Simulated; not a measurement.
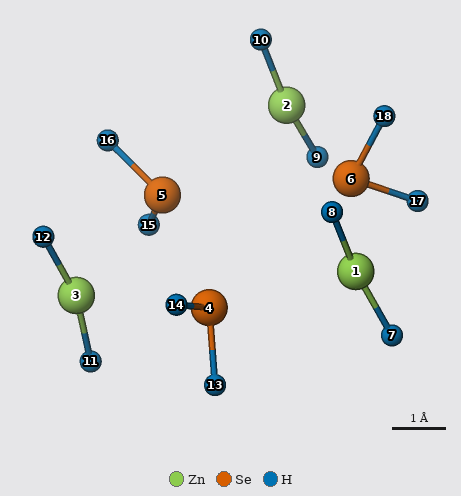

*The structure as given in the input (ball-and-stick view, seen at a tilt; atoms are numbered from 1 in the order of the input). Sticks mark near contacts.*

Bond lengths as drawn: H–Se 1.47 Å and H–Zn 1.56 to 1.57 Å.

Single-point calculation of Zn₃H₁₂Se₃

The run: single-point calculation of Zn₃H₁₂Se₃ (Zn3Se3 zinc blende ring rod). Method and program: RKS B2GP-PLYP/def2-SVP.

The geometry comes from this level: PBE0-D4/def2-SVP. Figures and captions count atoms from 1; the log counts them from 0 in places.

**Input**
```yaml
crystal:
  periodic: [false, false, false]
  atoms:
    - {symbol: Zn, position_ang: [-1.348648, -1.343494, 2.779555]}
    - {symbol: Zn, position_ang: [2.775353, -1.352448, -1.347768]}
    - {symbol: Zn, position_ang: [-1.340974, 2.782507, -1.345581]}
    - {symbol: Se, position_ang: [-1.874994, 0.913477, 0.909996]}
    - {symbol: Se, position_ang: [0.914471, 0.911883, -1.874568]}
    - {symbol: Se, position_ang: [0.913528, -1.872832, 0.917130]}
    - {symbol: H, position_ang: [-2.343713, -2.341505, 2.099872]}
    - {symbol: H, position_ang: [-0.497058, -0.488194, 3.776042]}
    - {symbol: H, position_ang: [2.083604, -2.346292, -2.338959]}
    - {symbol: H, position_ang: [3.782076, -0.504212, -0.501463]}
    - {symbol: H, position_ang: [-2.339016, 2.108619, -2.344494]}
    - {symbol: H, position_ang: [-0.484890, 3.774111, -0.489027]}
    - {symbol: H, position_ang: [-3.305603, 0.677368, 0.671590]}
    - {symbol: H, position_ang: [-2.144180, 1.935002, 1.930895]}
    - {symbol: H, position_ang: [0.670463, 0.663243, -3.302084]}
    - {symbol: H, position_ang: [1.933589, 1.931727, -2.156778]}
    - {symbol: H, position_ang: [0.673743, -3.302341, 0.676004]}
    - {symbol: H, position_ang: [1.932259, -2.146629, 1.939648]}
basis:
  gaussian: {orbitals: def2-SVP}
hamiltonian: {xc: {name: B2GP-PLYP}}
scf: {omitted_lower_state_checks: [starts]}
output: {forces: true}
```

Run on 4 threads of Intel Xeon @ 2.60GHz, 23 GiB of memory available, shared host.

Command:
```bash
dft run in.yaml --threads 4 --pin off --events-out ev --progress --plain --max-ram 4787MiB
```

**Output**
```
Functional definition: B2GP-PLYP
  name "B2GP-PLYP"
  cite "Karton, Tarnopolsky, Lamère, Schatz & Martin, J. Phys. Chem. A 112, 12868 (2008) doi:10.1021/jp801805p"
  cite "Becke, Phys. Rev. A 38, 3098 (1988) doi:10.1103/PhysRevA.38.3098"
  cite "Lee, Yang & Parr, Phys. Rev. B 37, 785 (1988) doi:10.1103/PhysRevB.37.785"
  parameter a = 0.65
  parameter c = 0.36
  exchange = (1 - a)*b88_x + a*exact_x
  correlation = (1 - c)*lyp_c + c*(mp2_os + mp2_ss)
these checks for a lower state are left out or cut short: starts
2451 factors; integrals over basis functions are off by at most 1.1e-3 eV
mean field evaluation 1: about -341352.9260 eV, gradient 2.5e1 eV
mean field evaluation 2: about -341353.0249 eV, gradient 2.5e1 eV
mean field evaluation 4: about -341354.6564 eV, gradient 3.8e0 eV
mean field evaluation 8: about -341354.6838 eV, gradient 2.0e-1 eV
mean field evaluation 16: about -341354.6839 eV, gradient 3.8e-5 eV
mean field -341354.68391030 eV, -12544.5532551884 hartree, gradient 2.1e-6 eV, S^2 0.000000; 0 other end points of the search recorded, 0 dependent functions left out
42 core orbitals not correlated: weight in the atoms' cores, before any rotation towards them, 1.000 or more for the frozen orbitals, at most 0.000 for the correlated occupied ones
reference -341354.68412052 eV, -12544.5532629141 hartree; 60, 60 occupied and 147, 147 virtual orbitals, 2451 factors
second order -59.37363369 eV of doubles, -0.00000000 eV of singles
the calculation of the forces begins
Total energy: -341376.05862865 eV, -12545.3387615996 hartree
Atom 0 at    -1.348648    -1.343494     2.779555 Å, force    -0.030289    -0.030634     0.066318 eV/Å
Atom 1 at     2.775353    -1.352448    -1.347768 Å, force     0.066160    -0.031178    -0.030734 eV/Å
Atom 2 at    -1.340974     2.782507    -1.345581 Å, force    -0.029769     0.066746    -0.030321 eV/Å
Atom 3 at    -1.874994     0.913477     0.909996 Å, force    -0.321695     0.148256     0.147679 eV/Å
Atom 4 at     0.914471     0.911883    -1.874568 Å, force     0.146630     0.145653    -0.322958 eV/Å
Atom 5 at     0.913528    -1.872832     0.917130 Å, force     0.147255    -0.321509     0.147840 eV/Å
Atom 6 at    -2.343713    -2.341505     2.099872 Å, force     0.028880     0.029133     0.049655 eV/Å
Atom 7 at    -0.497058    -0.488194     3.776042 Å, force    -0.046248    -0.046382    -0.018107 eV/Å
Atom 8 at     2.083604    -2.346292    -2.338959 Å, force     0.050341     0.029028     0.028668 eV/Å
Atom 9 at     3.782076    -0.504212    -0.501463 Å, force    -0.018868    -0.045930    -0.045971 eV/Å
Atom 10 at    -2.339016     2.108619    -2.344494 Å, force     0.029120     0.049280     0.029228 eV/Å
Atom 11 at    -0.484890     3.774111    -0.489027 Å, force    -0.046391    -0.017808    -0.046528 eV/Å
Atom 12 at    -3.305603     0.677368     0.671590 Å, force     0.177967     0.015052     0.015583 eV/Å
Atom 13 at    -2.144180     1.935002     1.930895 Å, force     0.054795    -0.120192    -0.120282 eV/Å
Atom 14 at     0.670463     0.663243    -3.302084 Å, force     0.016258     0.017136     0.177621 eV/Å
Atom 15 at     1.933589     1.931727    -2.156778 Å, force    -0.119955    -0.120265     0.056906 eV/Å
Atom 16 at     0.673743    -3.302341     0.676004 Å, force     0.015728     0.177806     0.016026 eV/Å
Atom 17 at     1.932259    -2.146629     1.939648 Å, force    -0.119919     0.055809    -0.120624 eV/Å
Dipole moment:    -0.045973    -0.046132    -0.046012 e Å
Checks for a lower state left out: starts
```

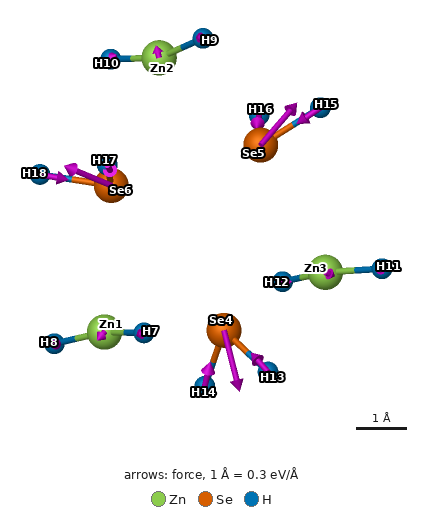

*Forces on the atoms as pink arrows (ball-and-stick view, seen at an oblique angle; atoms are numbered from 1 in the order of the input).*

The largest act on all 3 Se atoms (0.38 eV/Å); H13, H14, H15, H16, H17, H18 (0.18 eV/Å). The geometry is not a stationary point of this energy.

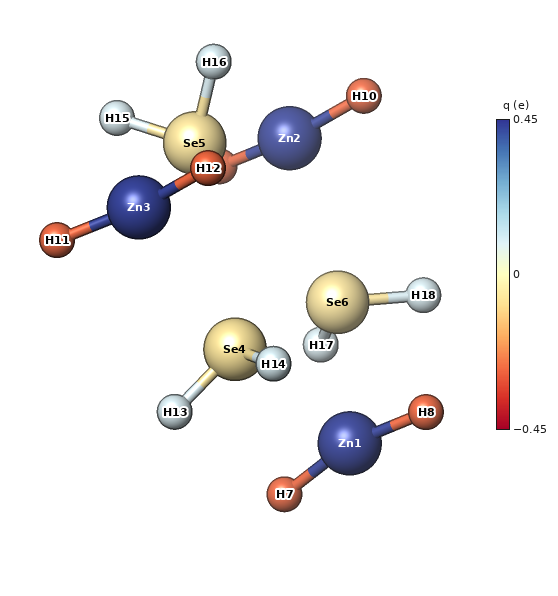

*Mulliken charges, as the colour of each atom (ball-and-stick view, seen at a tilt; atoms are numbered from 1 in the order of the input; Mulliken charges depend strongly on the basis).*

By element: Zn +0.43, Se −0.07 and H −0.28 to +0.10 e.

**Key numbers**

| quantity | value |
| --- | --- |
| outcome | converged |
| total energy | −341376.0586 eV |
| mean-field energy | −341354.6841 eV |
| SCF solution under orbital rotations | stable |
| largest force (length of the vector) | 0.384 eV/Å |
| dipole moment | 0.38 D |
| wall time | 34 s (CPU time 2.1 min) |
| peak memory | 1.7 GiB |
